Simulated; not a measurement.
# AlMgH (singlet): correlated methods under varied settings at scale of all distances = 0.896

What do other methods and options give for AlMgH (singlet) at this geometry, and how long do they take?

Computed with an electronic-structure code, Gaussian basis. Level: the settings change from run to run.

12 further runs of the same task are left out: 2 for a known fault of the program, 7 that didn't finish, 3 set aside as unsound or not needed. Runs told in other sessions of the task aren't counted.

### 1 What is computed

The geometry derives from a PBE0/def2-TZVP stationary point (not a proven minimum). All distances are scaled together.

3 atoms, charge 0, spin multiplicity 1.

Atoms are counted from 1 here; the program's logs count them from 0.

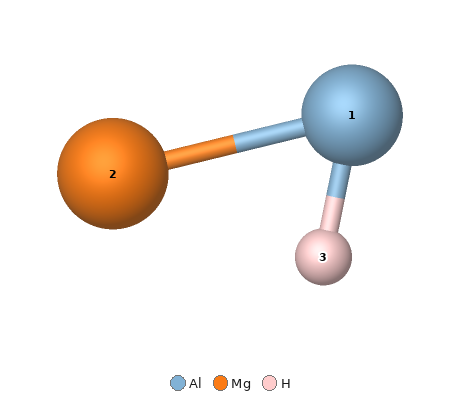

The geometry (aluminium light blue, magnesium orange, hydrogen pink); atoms are numbered from 1 in the order of the file.

Coordinates:

```xyz
3
charge 0, multiplicity 1
Al    0.0000   -0.0504    1.2163
Mg    0.0000    0.0004   -1.3751
H     0.0000    1.3394    0.5992
```

### 2 BCCD on RHF/def2-mTZVP

in.yaml reads:

```yaml
crystal:
  periodic: [false, false, false]
  atoms:
    - {symbol: Al, position_ang: [0.000000, -0.050438, 1.216322]}
    - {symbol: Mg, position_ang: [0.000000, 0.000447, -1.375115]}
    - {symbol: H, position_ang: [0.000000, 1.339405, 0.599177]}
basis:
  gaussian: {orbitals: def2-mTZVP, fitting: {mean_field: def2-universal-jkfit}}
magnetization: {spin_polarized: false}
hamiltonian: {pseudopotentials: {relativity: scalar}}
correlation: {method: bccd, electrons: outside_noble_gas}
accuracy: high
scf: {lower_state_search: full}
```

The run is started by

```
> dft run in.yaml --threads 1 --pin off --events-out ev --progress --plain --max-ram 2393MiB
```

Log, cut to the lines that bear on the results:

```text
Functional definition: HF
  name "HF"
  cite "Fock, Z. Phys. 61, 126 (1930) doi:10.1007/BF01340294"
  parent pbe
[...]
258 factors; integrals over basis functions are off by at most 6.9e-1 eV
[...]
mean field -12046.72506896 eV, -442.7089807206 hartree, gradient 2.8e-8 eV, S^2 0.000000; 0 other end points of the search recorded, 0 dependent functions left out; unrestricted orbitals would lower it
10 core orbitals not correlated: weight in the atoms' cores, before any rotation towards them, 1.000 or more for the frozen orbitals, at most 0.000 for the correlated occupied ones
reference -12046.72506896 eV, -442.7089807206 hartree; 3, 3 occupied and 26, 26 virtual orbitals, 258 factors
second order -1.76273633 eV of doubles, -0.00000000 eV of singles
cycle   1  -2.21459646 eV  change   -4.5e-1 eV  update   8.5e-2
[...]
cycle  25  -2.48013595 eV  change   3.2e-10 eV  update  2.1e-10
Total energy: -12049.20520491 eV, -442.8001240357 hartree
Relativity: scalar
```

It took 0.45 s on 1 thread of Arm Neoverse V1, shared host.

From the report: correlation -2.4801 eV; largest double amplitude 0.17.

### 3 NEVPT2(4,3)/cc-pVDZ

in.yaml reads:

```yaml
crystal:
  periodic: [false, false, false]
  atoms:
    - {symbol: Al, position_ang: [0.000000, -0.050438, 1.216322]}
    - {symbol: Mg, position_ang: [0.000000, 0.000447, -1.375115]}
    - {symbol: H, position_ang: [0.000000, 1.339405, 0.599177]}
basis:
  gaussian: {orbitals: cc-pVDZ}
correlation: {method: sc_nevpt2, electrons: outside_noble_gas, active_space: {window: {electrons: 4, orbitals: 3}}}
output: {forces: true}
```

The command is unchanged.

Log, cut to the lines that bear on the results:

```text
Functional definition: HF
  name "HF"
  cite "Fock, Z. Phys. 61, 126 (1930) doi:10.1007/BF01340294"
  parent pbe
[...]
388 factors; integrals over basis functions are off by at most 9.5e-4 eV
[...]
mean field -12028.49406117 eV, -442.0390035418 hartree, gradient 2.1e-6 eV, S^2 0.000000; 6 other end points of the search recorded, 0 dependent functions left out; unrestricted orbitals would lower it
reference -12028.49406117 eV, -442.0390035418 hartree; 13, 13 occupied and 28, 28 virtual orbitals, 388 factors
state -12029.01164488 eV, -442.0580243926 hartree
state -12029.01164488 eV, -442.0580243926 hartree; corrected -12030.89415788 eV, -442.1272054692 hartree
[...]
Total energy: -12030.89415788 eV, -442.1272054692 hartree
Atom 0 at     0.000000    -0.050438     1.216322 Å, force    -0.000000    -2.015970     1.915232 eV/Å
Atom 1 at     0.000000     0.000447    -1.375115 Å, force    -0.000000    -0.024412    -1.094823 eV/Å
Atom 2 at     0.000000     1.339405     0.599177 Å, force     0.000000     2.040382    -0.820409 eV/Å
Dipole moment:     0.000000     0.146967    -0.292976 e Å
```

It took 1.8 s on 1 thread of Arm Neoverse V1, shared host.

From the report: 9 determinants; active occupations 1.99, 1.86, 0.14.

### 4 HF/def2-mTZVP

in.yaml reads:

```yaml
crystal:
  periodic: [false, false, false]
  atoms:
    - {symbol: Al, position_ang: [0.000000, -0.050438, 1.216322]}
    - {symbol: Mg, position_ang: [0.000000, 0.000447, -1.375115]}
    - {symbol: H, position_ang: [0.000000, 1.339405, 0.599177]}
basis:
  gaussian: {orbitals: def2-mTZVP}
magnetization: {spin_polarized: false}
hamiltonian: {xc: hf}
accuracy: high
output: {forces: true, orbitals: {seedname: orbitals}}
```

Same command.

Log, cut to the lines that bear on the results:

```text
Functional definition: HF
  name "HF"
  cite "Fock, Z. Phys. 61, 126 (1930) doi:10.1007/BF01340294"
  parent pbe
[...]
726 factors; integrals over basis functions are off by at most 3.8e-9 eV
[...]
mean field -12028.32915464 eV, -442.0329433387 hartree, gradient 5.1e-8 eV, S^2 0.000000; 0 other end points of the search recorded, 0 dependent functions left out
[...]
reference -12028.32915464 eV, -442.0329433387 hartree; 13, 13 occupied and 26, 26 virtual orbitals, 726 factors
Total energy: -12028.32915464 eV, -442.0329433387 hartree
Atom 0 at     0.000000    -0.050438     1.216322 Å, force    -0.000000    -1.834085     2.289100 eV/Å
Atom 1 at     0.000000     0.000447    -1.375115 Å, force     0.000000    -0.077906    -1.645609 eV/Å
Atom 2 at     0.000000     1.339405     0.599177 Å, force    -0.000000     1.911991    -0.643491 eV/Å
Dipole moment:    -0.000000     0.180528    -0.353868 e Å
```

It took 0.51 s on 1 thread of Arm Neoverse V1, shared host.

### 5 CCSD on RHF/cc-pVTZ

in.yaml: that of step 4 with these lines changed.

```diff
@@ -7,6 +7,4 @@
 basis:
-  gaussian: {orbitals: def2-mTZVP}
+  gaussian: {orbitals: cc-pVTZ}
 magnetization: {spin_polarized: false}
-hamiltonian: {xc: hf}
-accuracy: high
-output: {forces: true, orbitals: {seedname: orbitals}}
+correlation: {method: ccsd, electrons: outside_noble_gas}
```

The command is unchanged.

Log, cut to the lines that bear on the results:

```text
Functional definition: HF
  name "HF"
  cite "Fock, Z. Phys. 61, 126 (1930) doi:10.1007/BF01340294"
  parent pbe
[...]
490 factors; integrals over basis functions are off by at most 9.8e-4 eV
[...]
mean field -12028.87812121 eV, -442.0531174881 hartree, gradient 1.5e-6 eV, S^2 0.000000; 2 other end points of the search recorded, 0 dependent functions left out; unrestricted orbitals would lower it
determinant -12028.87812121 eV, -442.0531174881 hartree, with singles and doubles -12032.53986340 eV, -442.1876840315 hartree
determinant -12024.30080634 eV, -441.8849042690 hartree, with singles and doubles -12028.39130036 eV, -442.0352271516 hartree
10 core orbitals not correlated: weight in the atoms' cores, before any rotation towards them, 1.000 or more for the frozen orbitals, at most 0.000 for the correlated occupied ones
reference -12028.87812121 eV, -442.0531174881 hartree; 3, 3 occupied and 69, 69 virtual orbitals, 490 factors
second order -2.80579831 eV of doubles, -0.00000000 eV of singles
cycle   1  -3.51961529 eV  change   -1.4e-1 eV  update   2.9e-2
[...]
cycle  10  -3.53728291 eV  change    1.5e-6 eV  update   6.5e-6
Total energy: -12032.41540412 eV, -442.1831102373 hartree
```

It took 2.3 s on 1 thread of Arm Neoverse V1, shared host.

From the report: correlation -3.5373 eV; T1 0.025; largest double amplitude 0.16.

### 6 CCSDT(Q)/cc-pVDZ

in.yaml: that of step 5 with these lines changed.

```diff
@@ -7,4 +7,6 @@
 basis:
-  gaussian: {orbitals: cc-pVTZ}
+  gaussian: {orbitals: cc-pVDZ, fitting: {mean_field: def2-universal-jkfit}}
 magnetization: {spin_polarized: false}
-correlation: {method: ccsd, electrons: outside_noble_gas}
+hamiltonian: {xc: {name: PBE}}
+correlation: {method: ccsdt_q, electrons: outside_noble_gas}
+scf: {lower_state_search: light}
```

Same command.

Log, cut to the lines that bear on the results:

```text
Functional definition: PBE
  name "PBE"
  cite "Perdew, Burke & Ernzerhof, Phys. Rev. Lett. 77, 3865 (1996) doi:10.1103/PhysRevLett.77.3865"
  parent pbe
[...]
258 factors; integrals over basis functions are off by at most 3.7e-1 eV
[...]
mean field -12048.56116864 eV, -442.7764561394 hartree, gradient 2.2e-6 eV, S^2 0.000000; 0 other end points of the search recorded, 0 dependent functions left out
10 core orbitals not correlated: weight in the atoms' cores, before any rotation towards them, 1.000 or more for the frozen orbitals, at most 0.000 for the correlated occupied ones
reference -12028.18720358 eV, -442.0277267335 hartree; 3, 3 occupied and 28, 28 virtual orbitals, 258 factors
second order -2.52965437 eV of doubles, -0.12853102 eV of singles
cycle   1  -3.11647499 eV  change   -4.6e-1 eV  update   9.1e-2
[...]
cycle  16  -3.51928466 eV  change    2.9e-7 eV  update   4.9e-7
perturbative correction -0.00861125 eV, -0.0003164575 hartree
Total energy: -12031.71509949 eV, -442.1573745168 hartree
```

It took 2.1 s on 1 thread of Arm Neoverse V1, shared host.

From the report: correlation -3.5279 eV; T1 0.021; largest double amplitude 0.19. The orbitals are Kohn-Sham ones, so correlation energy and T1 don't compare with those on Hartree-Fock orbitals.

### 7 BCCD(T)/cc-pVDZ

in.yaml reads:

```yaml
crystal:
  periodic: [false, false, false]
  atoms:
    - {symbol: Al, position_ang: [0.000000, -0.050438, 1.216322]}
    - {symbol: Mg, position_ang: [0.000000, 0.000447, -1.375115]}
    - {symbol: H, position_ang: [0.000000, 1.339405, 0.599177]}
basis:
  gaussian: {orbitals: cc-pVDZ, fitting: {mean_field: def2-universal-jkfit}}
magnetization: {spin_polarized: true, initial_magnetization: 0}
hamiltonian: {xc: {name: B3LYP}}
correlation: {method: bccd_t, electrons: all, diis_vectors: 4}
scf: {lower_state_search: light}
```

Same command.

Log, cut to the lines that bear on the results:

```text
Functional definition: B3LYP
  name "B3LYP"
  cite "Stephens, Devlin, Chabalowski & Frisch, J. Phys. Chem. 98, 11623 (1994) doi:10.1021/j100096a001"
  cite "Becke, Phys. Rev. A 38, 3098 (1988) doi:10.1103/PhysRevA.38.3098"
  cite "Lee, Yang & Parr, Phys. Rev. B 37, 785 (1988) doi:10.1103/PhysRevB.37.785"
  cite "Vosko, Wilk & Nusair, Can. J. Phys. 58, 1200 (1980) doi:10.1139/p80-159"
[...]
258 factors; integrals over basis functions are off by at most 3.7e-1 eV
[...]
mean field -12056.91939327 eV, -443.0836152291 hartree, gradient 1.1e-6 eV, S^2 0.000000; 6 other end points of the search recorded, 0 dependent functions left out
reference -12028.29935091 eV, -442.0318480717 hartree; 13, 13 occupied and 28, 28 virtual orbitals, 258 factors
second order -2.78352001 eV of doubles, -0.15758496 eV of singles
cycle   1  -3.37915911 eV  change   -4.4e-1 eV  update   8.3e-2
[...]
cycle  11  -3.63477680 eV  change   -9.9e-6 eV  update   1.8e-5
perturbative correction -0.12740198 eV, -0.0046819365 hartree
Total energy: -12032.06152969 eV, -442.1701055917 hartree
```

Wall time 4.7 s (1 thread of Arm Neoverse V1, shared host).

From the report: ⟨S²⟩ of the determinant 0.000 (pure singlet: 0.00); correlation -3.7622 eV; largest double amplitude 0.18.

### 8 All runs side by side

Where basis and cores are those of an earlier FCI/cc-pVDZ run (-12031.8395 eV), and the records show the same count of frozen orbitals and kind of state, the miss against it is given; a blank cell means that this couldn't be shown.

```csv
level,correlated,functions,energy (eV),from FCI (meV),time
BCCD on RHF/def2-mTZVP (relativity set),outside noble gas,39,-12049.2052,,0.45 s
"NEVPT2(4,3)/cc-pVDZ",outside noble gas,41,-12030.8942,945.4,1.8 s
HF/def2-mTZVP,,39,-12028.3292,,0.51 s
CCSD on RHF/cc-pVTZ,outside noble gas,82,-12032.4154,,2.3 s
CCSDT(Q)/cc-pVDZ (on PBE orbitals),outside noble gas,41,-12031.7151,124.4,2.1 s
BCCD(T)/cc-pVDZ (on B3LYP orbitals),all,41,-12032.0615,,4.7 s
```

### 9 Outcome

| quantity | value |
| --- | --- |
| runs | 6 |
| quickest | BCCD on RHF/def2-mTZVP (relativity set), 0.45 s |
| slowest | BCCD(T)/cc-pVDZ (on B3LYP orbitals), 4.7 s |

In words: Total energies in different bases, with other cores or another treatment of relativity can't be set against each other. BCCD(T)/cc-pVDZ (on B3LYP orbitals) took 11 times as long as BCCD on RHF/def2-mTZVP (relativity set); the jobs differ in more than the method. Among the correlated runs with a miss given, it spans +124 to +945 meV. Cores frozen from Kohn-Sham orbitals shift the total energy.
